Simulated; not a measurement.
# Formation energy of Rb_i in Rb₂PtF₆

A Rb interstitial, placed in a void with 6 neighbours (Rb_i) in Rb₂PtF₆ (P3̄m1), in a supercell of 54 atoms. The energies are PBEsol results of an electronic-structure code. Formation energies are given with chemical potentials of the pure elements. For Rb this is the Rb-rich limit, where the defect costs the least; other conditions shift all charge states alike. The solid line is the lowest formation energy, dotted lines continue each charge state, and the slope is the charge.

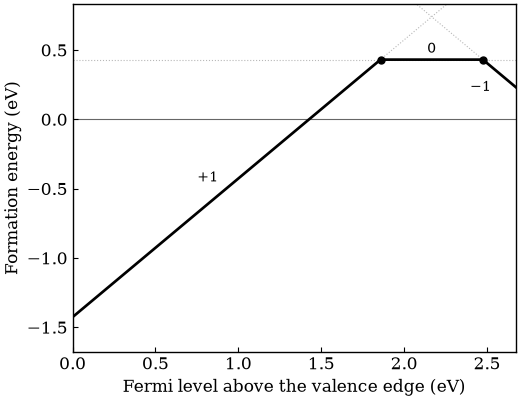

**Which charge state is the lowest with the Fermi level 2.1 eV above the valence edge, and what does the defect cost there?** 0, at 0.43 eV.

**Where is the level ε(0/−1)?** 2.47 eV above the valence edge, which is 0.20 eV below the conduction edge.

**Does it act as a donor or an acceptor when the Fermi level is in the middle of the gap?** As a donor: it is positively charged.

Levels within about 0.2 eV of a band edge can't be told from shallow ones in a cell of 54 atoms. Where a line runs below zero the crystal would take up the defect until the Fermi level has moved. Charge states from +1 to −1 were run. Only this site was run; in some charge states another one may be lower. The corrections for finite cell size reach 0.70 eV. PBEsol gives a gap of 2.67 eV, probably less than the measured one, and it can misplace deep levels by several tenths of an eV. The host's structure is taken as given; whether Rb₂PtF₆ has it at room conditions isn't tested.

Unless a measurement is named, the values are calculated.

Wall times in the study that this comes from, which may hold more runs than are used here, all on 4 threads of Arm Neoverse V1, shared host:

| run | level | formula | atoms | charge | k-mesh | cutoff | runs | wall time |
| --- | --- | --- | --- | --- | --- | --- | --- | --- |
| relaxation of atoms | PBEsol | Rb13Pt6F36 | 55 | -1 | 1×1×1 | 420 eV | 1 | 5.8 min |
| relaxation of atoms | PBEsol, spin-polarised | Rb13Pt6F36 | 55 | 0 | 1×1×1 | 420 eV | 1 | 14 min |
| relaxation of atoms | PBEsol | Rb13Pt6F36 | 55 | +1 | 1×1×1 | 420 eV | 1 | 3.4 min |
| relaxation of atoms | PBEsol, spin-polarised | Rb13Pt6F36 | 55 | -1 | 1×1×1 | 420 eV | 1 | 7.4 min |
| relaxation of atoms | PBEsol | Rb2PtF6 | 27 | 0 | 1×1×2 | 420 eV | 1 | 5.9 s |
| SCF and bands | PBEsol | Rb2PtF6 | 9 | 0 | 6×6×6 | 420 eV | 2 | 12 s each |
| SCF, from a saved state | PBEsol | Rb13Pt6F36 | 55 | -1 | 2×2×2 | 420 eV | 1 | 82 s |
| SCF, from a saved state | PBEsol, spin-polarised | Rb13Pt6F36 | 55 | 0 | 2×2×2 | 420 eV | 3 | 5.1 to 8.9 min each |
| SCF and fields at the nuclei, from a saved state | PBEsol, spin-polarised | Rb13Pt6F36 | 55 | 0 | 2×2×2 | 420 eV | 1 | 2.7 min |
| SCF, from a saved state | PBEsol | Rb13Pt6F36 | 55 | +1 | 2×2×2 | 420 eV | 1 | 73 s |
| SCF and fields at the nuclei, from a saved state | PBEsol, spin-polarised | Rb13Pt6F36 | 55 | -1 | 2×2×2 | 420 eV | 1 | 2.8 min |
| SCF | PBEsol | Rb2PtF6 | 27 | 0 | 2×2×4 | 420 eV | 1 | 11 s |
| place-levels (post-processing) | PBEsol | Rb13Pt6F36 | 55 | 0 | – | – | 1 | 0.47 s |

Each time is that of one step. Some steps read the files of earlier runs, which need not all be listed here.
